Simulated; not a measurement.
# AlFH4OSSi: single points with varied inputs

How do the results and run time of AlFH4OSSi respond when the settings are drawn wide?

Program: an electronic-structure code, Gaussian basis. Level of theory: the settings change from run to run. These are calculated values, not measurements.

## Step 1: The molecule

An earlier PBE0-D4 in a triple-zeta def2 set relaxation fixed the geometry.

9 atoms, charge 0, spin multiplicity 1.

Atoms are counted from 1 here; the program's logs count them from 0.

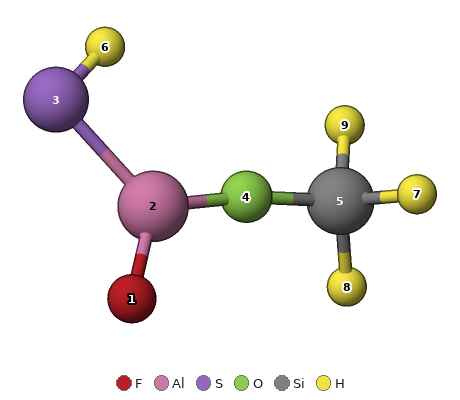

The geometry (fluorine red, aluminium pink, sulfur purple, oxygen green, silicon grey, hydrogen yellow); atoms are numbered from 1 in the order of the file.

Geometry (Å):

```xyz
9
AlFH4OSSi
F     1.01341   -2.60391   -0.86587
Al    1.11784   -1.15672   -0.10097
S     2.96322   -0.70312    0.92407
O    -0.16343   -0.09217   -0.12679
Si   -1.52181    0.79517   -0.26202
H     2.49925    0.49555    1.32014
H    -1.63452    1.33699   -1.64098
H    -2.71190   -0.04379    0.03385
H    -1.47356    1.92581    0.70147
```

## Step 2: wB97/def2-mTZVP

Set apart from the defaults: coordinates scaled by 1.12.

Input file in.yaml:

```yaml
crystal:
  periodic: [false, false, false]
  atoms:
    - {symbol: F, position_ang: [1.135018, -2.916382, -0.969776]}
    - {symbol: Al, position_ang: [1.251985, -1.295523, -0.113090]}
    - {symbol: S, position_ang: [3.318812, -0.787498, 1.034960]}
    - {symbol: O, position_ang: [-0.183045, -0.103232, -0.142000]}
    - {symbol: Si, position_ang: [-1.704428, 0.890594, -0.293462]}
    - {symbol: H, position_ang: [2.799156, 0.555012, 1.478558]}
    - {symbol: H, position_ang: [-1.830659, 1.497425, -1.837895]}
    - {symbol: H, position_ang: [-3.037329, -0.049041, 0.037914]}
    - {symbol: H, position_ang: [-1.650390, 2.156902, 0.785640]}
basis:
  gaussian: {orbitals: def2-mTZVP}
hamiltonian: {xc: {name: wB97}}
output: {forces: true}
```

On the command line:

```bash
$ dft run in.yaml --threads 4 --pin off --events-out ev --progress --plain --max-ram 10444MiB
```

Output, cut to the lines that bear on the results:

```text
Functional definition: wB97
  name "wB97"
  cite "Chai & Head-Gordon, J. Chem. Phys. 128, 084106 (2008) doi:10.1063/1.2834918"
  cite "Becke, J. Chem. Phys. 107, 8554 (1997) doi:10.1063/1.475007"
[...]
  # The coefficients of nought are those of the uniform gas.
[...]
      + integral(e_c_pw_opposite_spin*poly(b97_u_opposite, 1, cos1, cos2, cos3, cos4))
1142 factors; their error is unknown
435 factors; integrals over basis functions are off by at most 2.4e-5 eV
[...]
mean field -30142.99045705 eV, -1107.7344676440 hartree, gradient 3.7e-5 eV, S^2 0.000000; 0 other end points of the search recorded, 0 dependent functions left out
[...]
reference -30142.99044329 eV, -1107.7344671380 hartree; 32, 32 occupied and 89, 89 virtual orbitals, 1142 factors
Total energy: -30142.99044329 eV, -1107.7344671380 hartree
Atom 0 at     1.135018    -2.916382    -0.969776 Å, force     0.233982     3.158405     1.671649 eV/Å
Atom 1 at     1.251985    -1.295523    -0.113090 Å, force    -1.180098    -0.012359    -0.513106 eV/Å
Atom 2 at     3.318812    -0.787498     1.034960 Å, force    -3.346476     2.119172    -0.394095 eV/Å
Atom 3 at    -0.183045    -0.103232    -0.142000 Å, force    -0.105626    -0.303567    -0.173914 eV/Å
Atom 4 at    -1.704428     0.890594    -0.293462 Å, force     1.050614    -0.763243     0.063623 eV/Å
Atom 5 at     2.799156     0.555012     1.478558 Å, force     1.031697    -2.669410    -0.882513 eV/Å
Atom 6 at    -1.830659     1.497425    -1.837895 Å, force     0.259875    -0.947655     2.311311 eV/Å
Atom 7 at    -3.037329    -0.049041     0.037914 Å, force     2.052883     1.359037    -0.484001 eV/Å
Atom 8 at    -1.650390     2.156902     0.785640 Å, force     0.003150    -1.940380    -1.598953 eV/Å
Dipole moment:    -0.292145     0.508251     0.128546 e Å
```

Wall time 3.7 s (4 threads of Arm Neoverse V1, shared host).

Largest force 3.981 eV/Å, dipole 2.88 D.

## Step 3: wB97X-V/def2-mTZVP

This run has atoms shaken by 0.03 Å, high accuracy.

Input file in.yaml:

```yaml
crystal:
  periodic: [false, false, false]
  atoms:
    - {symbol: F, position_ang: [1.001356, -2.629900, -0.935141]}
    - {symbol: Al, position_ang: [1.112505, -1.099528, -0.147520]}
    - {symbol: S, position_ang: [2.951800, -0.662717, 0.888033]}
    - {symbol: O, position_ang: [-0.185297, -0.098150, -0.109700]}
    - {symbol: Si, position_ang: [-1.519338, 0.752512, -0.276616]}
    - {symbol: H, position_ang: [2.483070, 0.445316, 1.352515]}
    - {symbol: H, position_ang: [-1.631358, 1.335244, -1.655895]}
    - {symbol: H, position_ang: [-2.709989, -0.072895, 0.022825]}
    - {symbol: H, position_ang: [-1.438057, 1.890997, 0.715900]}
basis:
  gaussian: {orbitals: def2-mTZVP}
hamiltonian: {xc: {name: wB97X-V}}
accuracy: high
output: {forces: true}
```

Launched as before.

Output, cut to the lines that bear on the results:

```text
Functional definition: wB97X-V
  name "wB97X-V"
  cite "Mardirossian & Head-Gordon, Phys. Chem. Chem. Phys. 16, 9904 (2014) doi:10.1039/C3CP54374A"
  cite "Becke, J. Chem. Phys. 107, 8554 (1997) doi:10.1063/1.475007"
  cite "Vydrov & Van Voorhis, J. Chem. Phys. 133, 244103 (2010) doi:10.1063/1.3521275"
[...]
      + integral(e_c_pw_opposite_spin*poly(b97_u_opposite, cos0, cos1)) + vv10(b, c)
2358 factors; integrals over basis functions are off by at most 2.0e-8 eV
488 factors; integrals over basis functions are off by at most 2.0e-9 eV
[...]
mean field -30141.21290857 eV, -1107.6691439422 hartree, gradient 3.5e-8 eV, S^2 0.000000; 0 other end points of the search recorded, 0 dependent functions left out
[...]
reference -30141.21290835 eV, -1107.6691439339 hartree; 32, 32 occupied and 89, 89 virtual orbitals, 2358 factors
Total energy: -30141.21290835 eV, -1107.6691439339 hartree
Atom 0 at     1.001356    -2.629900    -0.935141 Å, force     0.132784     1.666542     0.778186 eV/Å
Atom 1 at     1.112505    -1.099528    -0.147520 Å, force     0.682252    -2.496128    -0.774168 eV/Å
Atom 2 at     2.951800    -0.662717     0.888033 Å, force     0.642424    -1.562854    -0.701217 eV/Å
Atom 3 at    -0.185297    -0.098150    -0.109700 Å, force     0.793279    -0.453921     0.016115 eV/Å
Atom 4 at    -1.519338     0.752512    -0.276616 Å, force    -1.429528     1.696483     0.077933 eV/Å
Atom 5 at     2.483070     0.445316     1.352515 Å, force    -0.602337     1.668842     0.720083 eV/Å
Atom 6 at    -1.631358     1.335244    -1.655895 Å, force     0.021765    -0.185131     0.251354 eV/Å
Atom 7 at    -2.709989    -0.072895     0.022825 Å, force    -0.068235    -0.039271    -0.034653 eV/Å
Atom 8 at    -1.438057     1.890997     0.715900 Å, force    -0.172405    -0.294562    -0.333633 eV/Å
Dipole moment:    -0.168560     0.435104     0.105902 e Å
```

It took 35 s on 4 threads of Arm Neoverse V1, shared host; peak memory 0.78 GiB.

Largest force 2.701 eV/Å, dipole 2.30 D.

## Step 4: HSE06/def2-SVPD

This run has atoms shaken by 0.15 Å, density fitting with def2-universal-jkfit, D4 dispersion.

Input file in.yaml:

```yaml
crystal:
  periodic: [false, false, false]
  atoms:
    - {symbol: F, position_ang: [1.066154, -2.506919, -0.701262]}
    - {symbol: Al, position_ang: [1.177908, -1.110482, -0.081083]}
    - {symbol: S, position_ang: [2.842393, -0.788657, 1.104566]}
    - {symbol: O, position_ang: [-0.169582, -0.266465, 0.019565]}
    - {symbol: Si, position_ang: [-1.419806, 1.098704, -0.235569]}
    - {symbol: H, position_ang: [2.488425, 0.519038, 1.249711]}
    - {symbol: H, position_ang: [-1.674129, 1.400240, -1.777815]}
    - {symbol: H, position_ang: [-2.594083, -0.119106, 0.077545]}
    - {symbol: H, position_ang: [-1.341954, 2.073713, 0.430141]}
basis:
  gaussian: {orbitals: def2-SVPD, fitting: {mean_field: def2-universal-jkfit}}
hamiltonian: {xc: {name: HSE06}, dispersion: d4}
output: {forces: true}
```

The command is unchanged.

Output, cut to the lines that bear on the results:

```text
Functional definition: HSE06
  name "HSE06"
  cite "Heyd, Scuseria & Ernzerhof, J. Chem. Phys. 118, 8207 (2003) doi:10.1063/1.1564060"
  cite "Krukau, Vydrov, Izmaylov & Scuseria, J. Chem. Phys. 125, 224106 (2006) doi:10.1063/1.2404663"
  cite "Heyd & Scuseria, J. Chem. Phys. 120, 7274 (2004) doi:10.1063/1.1668634"
  cite "Ernzerhof & Perdew, J. Chem. Phys. 109, 3313 (1998) doi:10.1063/1.476928"
  cite "Perdew, Burke & Ernzerhof, Phys. Rev. Lett. 77, 3865 (1996) doi:10.1103/PhysRevLett.77.3865"
  parent pbe
[...]
  # The whole range is PBE's own exchange, as in plane waves. The composition of these papers is wPBEh.
[...]
610 factors; integrals over basis functions are off by at most 4.3e-1 eV
610 factors; integrals over basis functions are off by at most 1.9e-7 eV
[...]
Total energy: -30114.58063132 eV, -1106.6904258052 hartree
Atom 0 at     1.066154    -2.506919    -0.701262 Å, force    -0.157184    -5.366120    -2.651296 eV/Å
Atom 1 at     1.177908    -1.110482    -0.081083 Å, force     1.207557     2.484939     1.642627 eV/Å
Atom 2 at     2.842393    -0.788657     1.104566 Å, force     1.681918     0.790405     0.916962 eV/Å
Atom 3 at    -0.169582    -0.266465     0.019565 Å, force    -4.378799     5.606297    -0.633510 eV/Å
Atom 4 at    -1.419806     1.098704    -0.235569 Å, force    -1.260057   -14.627590    -7.085788 eV/Å
Atom 5 at     2.488425     0.519038     1.249711 Å, force     0.145450    -0.213375     0.131249 eV/Å
Atom 6 at    -1.674129     1.400240    -1.777815 Å, force     0.644399    -0.074830     1.407359 eV/Å
Atom 7 at    -2.594083    -0.119106     0.077545 Å, force     1.067119     2.419541    -0.172496 eV/Å
Atom 8 at    -1.341954     2.073713     0.430141 Å, force     1.049596     8.980734     6.444894 eV/Å
Dipole moment:    -0.174139     0.834209    -0.052650 e Å
```

Run time: 2.4 s. Hardware: 4 threads of Arm Neoverse V1, shared host.

Largest force 16.302 eV/Å, dipole 4.10 D.

## Step 5: CAM-B3LYP/pcseg-2

This run has multiplicity 3, restricted open-shell orbitals.

Input file in.yaml:

```yaml
crystal:
  periodic: [false, false, false]
  atoms:
    - {symbol: F, position_ang: [1.013409, -2.603912, -0.865871]}
    - {symbol: Al, position_ang: [1.117844, -1.156717, -0.100973]}
    - {symbol: S, position_ang: [2.963225, -0.703123, 0.924072]}
    - {symbol: O, position_ang: [-0.163433, -0.092171, -0.126786]}
    - {symbol: Si, position_ang: [-1.521811, 0.795173, -0.262020]}
    - {symbol: H, position_ang: [2.499246, 0.495546, 1.320141]}
    - {symbol: H, position_ang: [-1.634517, 1.336987, -1.640978]}
    - {symbol: H, position_ang: [-2.711901, -0.043786, 0.033851]}
    - {symbol: H, position_ang: [-1.473562, 1.925806, 0.701465]}
basis:
  gaussian: {orbitals: pcseg-2}
magnetization: {spin_polarized: false, initial_magnetization: 2}
hamiltonian: {xc: {name: CAM-B3LYP}}
```

Same command.

Output, cut to the lines that bear on the results:

```text
Functional definition: CAM-B3LYP
  name "CAM-B3LYP"
  cite "Yanai, Tew & Handy, Chem. Phys. Lett. 393, 51 (2004) doi:10.1016/j.cplett.2004.06.011"
  cite "Iikura, Tsuneda, Yanai & Hirao, J. Chem. Phys. 115, 3540 (2001) doi:10.1063/1.1383587"
  cite "Becke, Phys. Rev. A 38, 3098 (1988) doi:10.1103/PhysRevA.38.3098"
  cite "Lee, Yang & Parr, Phys. Rev. B 37, 785 (1988) doi:10.1103/PhysRevB.37.785"
  cite "Vosko, Wilk & Nusair, Can. J. Phys. 58, 1200 (1980) doi:10.1139/p80-159"
[...]
  # Exact exchange under (alpha + beta erf(omega r))/r, Becke's under what is left of 1/r.
[...]
1318 factors; their error is unknown
292 factors; integrals over basis functions are off by at most 8.5e-5 eV
[...]
mean field -30142.33108424 eV, -1107.7102361399 hartree, gradient 1.6e-5 eV, S^2 2.000000; 8 other end points of the search recorded, 0 dependent functions left out
reference -30142.33124785 eV, -1107.7102421524 hartree; 33, 31 occupied and 185, 187 virtual orbitals, 1318 factors
Total energy: -30142.33124785 eV, -1107.7102421524 hartree
```

Run time: 27 s. Hardware: 4 threads of Arm Neoverse V1, shared host; peak memory 1.2 GiB.

## Step 6: PBE0-DH/6-31G

Options: atoms shaken by 0.03 Å, a grid of angular degree 47, high accuracy.

Input file in.yaml:

```yaml
crystal:
  periodic: [false, false, false]
  atoms:
    - {symbol: F, position_ang: [0.999760, -2.539089, -0.830476]}
    - {symbol: Al, position_ang: [1.143569, -1.125398, -0.116756]}
    - {symbol: S, position_ang: [2.975528, -0.707087, 0.843678]}
    - {symbol: O, position_ang: [-0.158883, -0.146235, -0.205856]}
    - {symbol: Si, position_ang: [-1.492345, 0.795972, -0.241863]}
    - {symbol: H, position_ang: [2.518628, 0.505615, 1.299386]}
    - {symbol: H, position_ang: [-1.644517, 1.346030, -1.616760]}
    - {symbol: H, position_ang: [-2.696416, -0.097676, -0.019290]}
    - {symbol: H, position_ang: [-1.464445, 1.948227, 0.661963]}
basis:
  gaussian: {orbitals: 6-31G, final_grid: {core_spheres: 20, valence_spheres: 16, degree: 47}}
hamiltonian: {xc: {name: PBE0-DH}}
accuracy: high
output: {forces: true}
```

Same command.

Output, cut to the lines that bear on the results:

```text
Functional definition: PBE0-DH
  name "PBE0-DH"
  cite "Brémond & Adamo, J. Chem. Phys. 135, 024106 (2011) doi:10.1063/1.3604569"
  cite "Perdew, Burke & Ernzerhof, Phys. Rev. Lett. 77, 3865 (1996) doi:10.1103/PhysRevLett.77.3865"
[...]
1524 factors; integrals over basis functions are off by at most 1.5e-8 eV
[...]
mean field -30118.42182317 eV, -1106.8315870021 hartree, gradient 9.8e-8 eV, S^2 0.000000; 0 other end points of the search recorded, 0 dependent functions left out
17 core orbitals not correlated: weight in the atoms' cores, before any rotation towards them, 1.000 or more for the frozen orbitals, at most 0.000 for the correlated occupied ones
reference -30118.42182542 eV, -1106.8315870847 hartree; 15, 15 occupied and 33, 33 virtual orbitals, 1524 factors
second order -13.09422906 eV of doubles, -0.00000000 eV of singles
[...]
Total energy: -30120.05860406 eV, -1106.8917375900 hartree
Atom 0 at     0.999760    -2.539089    -0.830476 Å, force    -0.147726    -3.577559    -1.727368 eV/Å
Atom 1 at     1.143569    -1.125398    -0.116756 Å, force    -0.311899     1.526495     0.515913 eV/Å
Atom 2 at     2.975528    -0.707087     0.843678 Å, force     1.413844     0.672130     0.938319 eV/Å
Atom 3 at    -0.158883    -0.146235    -0.205856 Å, force     0.507823     0.429841     0.531769 eV/Å
Atom 4 at    -1.492345     0.795972    -0.241863 Å, force    -2.065932     0.158655    -0.986451 eV/Å
Atom 5 at     2.518628     0.505615     1.299386 Å, force     0.283833     0.021943     0.105253 eV/Å
Atom 6 at    -1.644517     1.346030    -1.616760 Å, force     0.012254     0.141358    -0.206064 eV/Å
Atom 7 at    -2.696416    -0.097676    -0.019290 Å, force     0.180193     0.299926     0.207868 eV/Å
Atom 8 at    -1.464445     1.948227     0.661963 Å, force     0.127611     0.327212     0.620762 eV/Å
Dipole moment:    -0.293942     0.609362     0.225557 e Å
```

Run time: 6.5 s. Hardware: 4 threads of Arm Neoverse V1, shared host.

Largest force 3.975 eV/Å, dipole 3.43 D.

(Continued in part 2 of 2.)
